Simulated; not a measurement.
# TlBr: density of states by element and shell

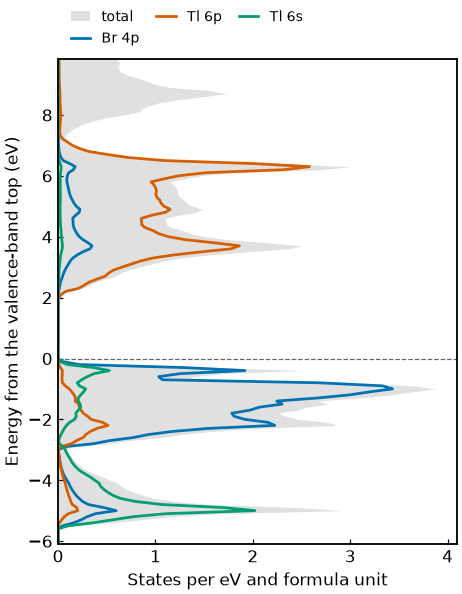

TlBr (space group Pm3̄m, No. 221), a = 3.980 Å. Calculated with the PBE functional (a plane-wave cutoff of 420 eV and 8 × 8 × 8 k-points); the density of states was taken on 12 × 12 × 12 k-points. Zero is the top of the valence band.

The uppermost 1 eV of the filled states is mainly Br 4p (84 %) with Tl 6s (13 %). Above the gap of 1.9 eV, the first 1.5 eV of empty states are mostly Tl 6p (80 %). The tallest filled peak in the plot stands near −1.0 eV and is mainly Br 4p (88 %).

PBE as a rule gives too small a gap. Spin–orbit coupling is left out. It splits the 6p states of Tl by over 1 eV, which narrows such gaps, often by several tenths of an eV.

The run (SCF, bands and DOS, PBE, TlBr, 2 atoms, k-mesh 8×8×8, cutoff 420 eV, dense mesh 12×12×12) took 3.9 s on 2 threads of Arm Neoverse V2, shared host.
